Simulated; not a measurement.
# Which axis? Three views of YPO₄

YPO₄ in the tetragonal space group I4₁/amd, with a = 6.892 Å and c = 6.001 Å. Cell and atoms were relaxed with PBEsol.

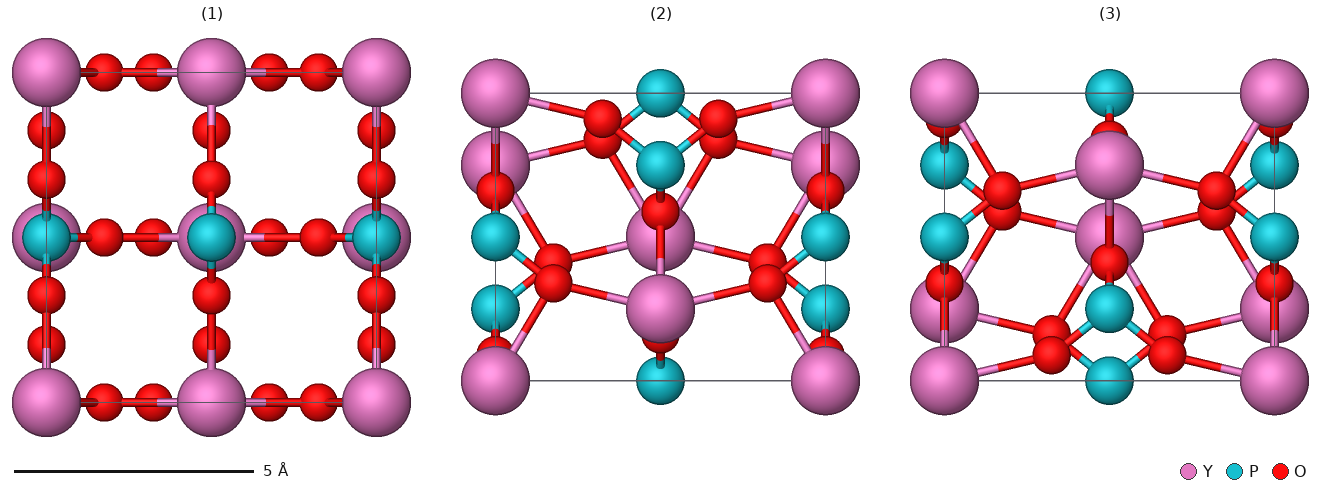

## Questions

1. Which panel looks down c?

## Answers

1. Panel (1). Down c the outline of a tetragonal cell is a square, 6.89 Å on a side. The other two show rectangles of 6.89 by 6.00 Å.

Atoms that lie behind one another merge in such a view: the 47 balls drawn show at 29 places down a, 29 places down b and 33 places down c.

Cost of the run (cell relaxation, PBEsol, YPO4, 12 atoms, k-mesh 6×6×6, cutoff 420 eV): 35 s of wall time on 2 threads of Arm Neoverse V1, shared host.
